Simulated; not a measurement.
# Neighbours in Be, shell by shell

Beryllium (Be), hexagonal, space group P6₃/mmc (No. 194); a = 2.257 Å and c = 3.553 Å. This is the relaxed structure, by PBEsol.

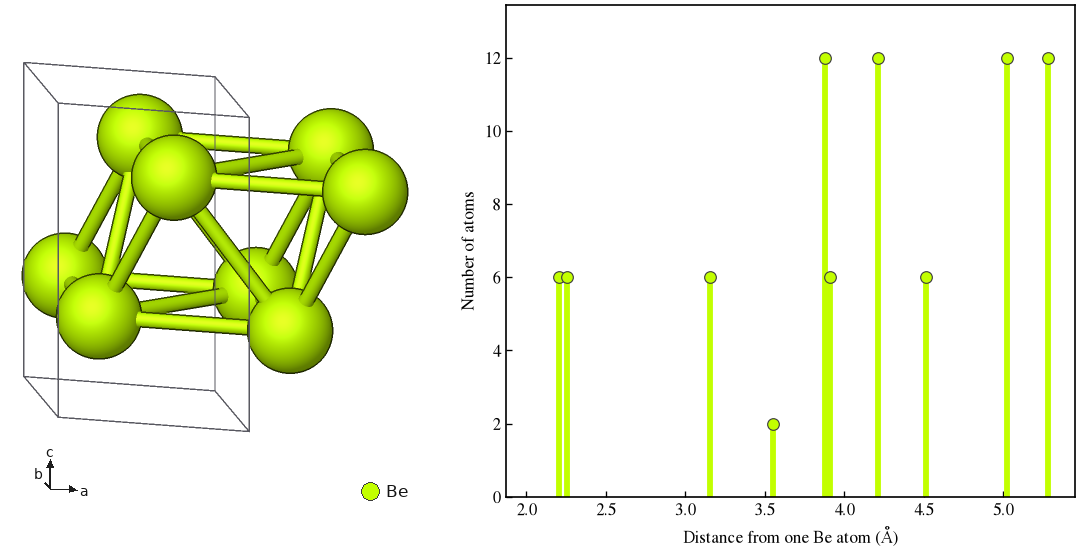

Counting outward from one Be, the atoms come in shells: 6 Be at 2.20 Å, 6 Be at 2.26 Å, 6 Be at 3.15 Å and 2 Be at 3.55 Å. A pair distribution function has its peaks at these distances, each broadened by the atoms' motion.

| distance (Å) | element | atoms |
| --- | --- | --- |
| 2.203 | Be | 6 |
| 2.257 | Be | 6 |
| 3.154 | Be | 6 |
| 3.553 | Be | 2 |
| 3.879 | Be | 12 |
| 3.909 | Be | 6 |
| 4.209 | Be | 12 |
| 4.514 | Be | 6 |
| 5.023 | Be | 12 |
| 5.283 | Be | 12 |

Measured cost: 7.1 s on 4 threads of Arm Neoverse V1, shared host (cell relaxation, PBEsol, Be, 2 atoms, k-mesh 30×30×16, cutoff 420 eV).
